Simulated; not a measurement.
# Zr2Au(001) (I4/mmm bulk, 6 atomic planes (those closer than 0.6 Å count as one), 10 Å, Zr-terminated): simulated STM

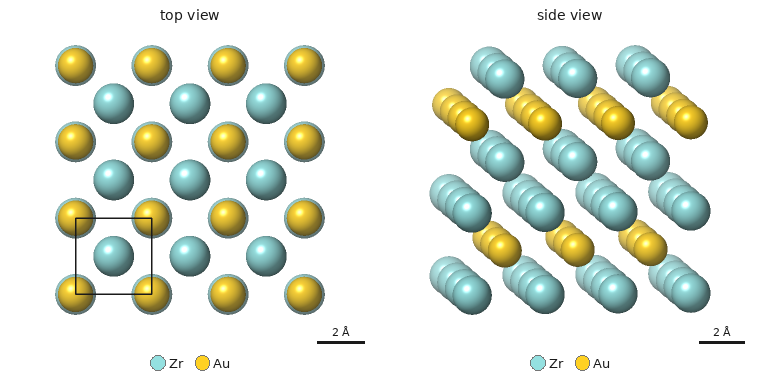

The relaxed structure from above and from the side.

Computed with DFT PBE, scalar-relativistic, plane waves, PAW. Cutoff 420 eV, 18 × 18 k-points, Gaussian smearing 0.1 eV, dipole correction. The slab is a cut without reconstruction beyond its cell, at the source's lattice constants, with its lower half held fixed and the rest relaxed. No spin polarisation. Spin–orbit coupling is left out; with Au it can shift levels and gaps. The run warns that the functional's potential is rough in the thin density of the vacuum, where the tip is; weak contrasts and barriers may feel it.

Model: Tersoff–Hamann, s-wave tip, no tip–sample forces. Bias windows are sharp sums over the levels of the k mesh.

```xyz
6
Lattice="3.2720 0.0000 0.0000 0.0000 3.2720 0.0000 0.0000 0.0000 26.4300" Properties=species:S:1:pos:R:3 pbc="T T T"
Zr    0.0000    0.0000    8.5000
Au    1.6360    1.6360   10.3400
Zr    0.0000    0.0000   12.1800
Zr    1.6360    1.6360   14.2954
Au    0.0000    0.0000   16.1554
Zr    1.6360    1.6360   18.0242
```

## 1. Approach curves

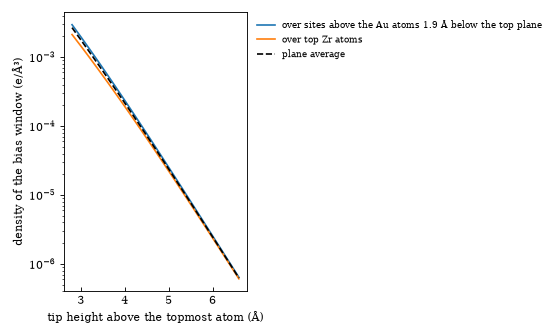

Approach curves over this surface at a sample bias of −1.00 V.

**How fast does the current decay, and what apparent barrier height does that imply?**

Near 4 Å the plane average falls as exp(−2.16 z/Å), a factor of 8.7 per ångström, which gives an apparent barrier of 4.4 eV (0.952 eV Å² times the slope squared). The vacuum level lies 3.92 eV above zero bias. The curve is still bending at 4 Å, since the potential hasn't yet risen to the vacuum level: further out the slope reaches 2.29 per Å, an apparent barrier of 5.0 eV. That far value is above 3.92 eV. At 4 Å the 0.25 eV of states nearest the highest filled state carry 33 % of the density.

## 2. Barrier map

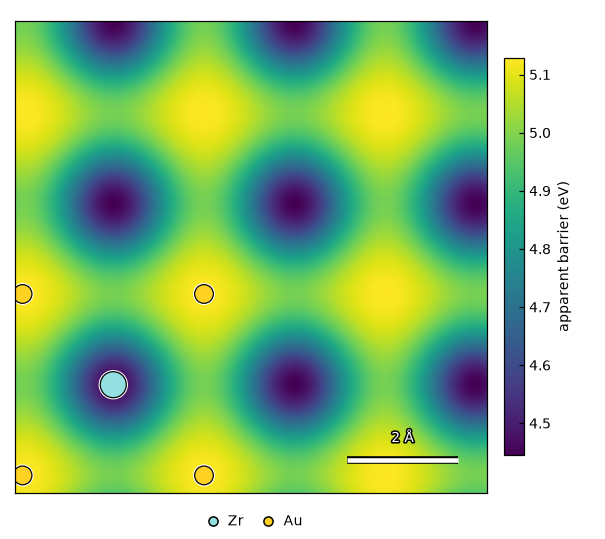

Map of the apparent barrier height, 0.952 eV Å² × (d ln I/dz)², 4.2 Å above this surface at −0.25 V; lighter colours are higher.

**Where is the apparent barrier highest and lowest, and over what range?**

It is highest, 5.1 eV, over the sites above the Au atoms 1.9 Å below the top plane, and lowest, 4.4 eV, over the top Zr atoms. The vacuum level lies 3.92 eV above zero bias.

## 3. Bias series

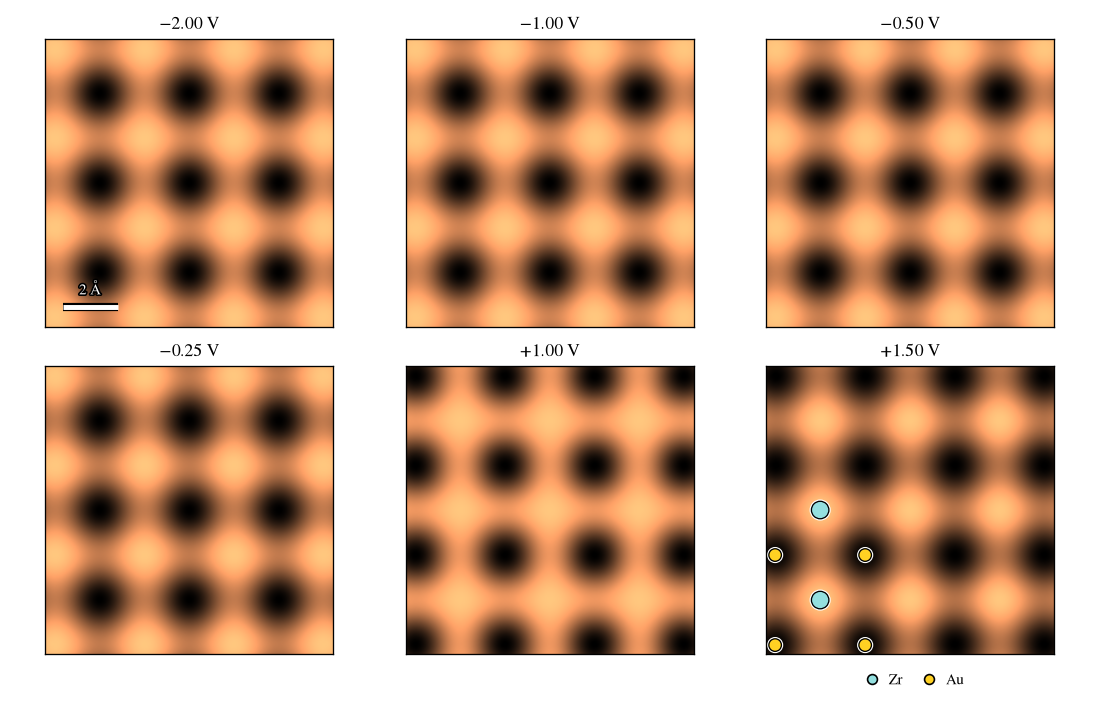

Constant-height images of this surface at 6 sample biases, each on its own colour scale; the last has the atoms seen from above drawn over one corner (deeper ones smaller).

**How do the images change with bias?**

```json
{"bias": "−2.00 V", "height (Å)": "3.5", "bright/dark": "1.3", "brightest over": "sites above the Au atoms 1.9 Å below the top plane"}
{"bias": "−1.00 V", "height (Å)": "3.5", "bright/dark": "1.3", "brightest over": "sites above the Au atoms 1.9 Å below the top plane"}
{"bias": "−0.50 V", "height (Å)": "3.5", "bright/dark": "1.5", "brightest over": "sites above the Au atoms 1.9 Å below the top plane"}
{"bias": "−0.25 V", "height (Å)": "3.5", "bright/dark": "1.7", "brightest over": "sites above the Au atoms 1.9 Å below the top plane"}
{"bias": "+1.00 V", "height (Å)": "3.5", "bright/dark": "1.1", "brightest over": "top Zr atoms"}
{"bias": "+1.50 V", "height (Å)": "3.5", "bright/dark": "1.3", "brightest over": "top Zr atoms"}
```

The slab has states at the Fermi level, so this model gives a current down to small biases. Its work function (top face) is 3.92 eV.

The weakest contrasts here depend on the k mesh and on the tip.

Run times: of two timed runs behind this (inputs of 6 atoms), the shorter took 64 s of wall time and the longer 2.8 min, on one thread of Arm Neoverse V1. Of these: PBE relaxation, 64 s. Launch command: `dft run input.yaml --threads 1 --pin off --max-ram 2211MiB --backend cpu --events-out ev --progress --plain --runs-dir out`. The hosts were shared, and the program was a development build.
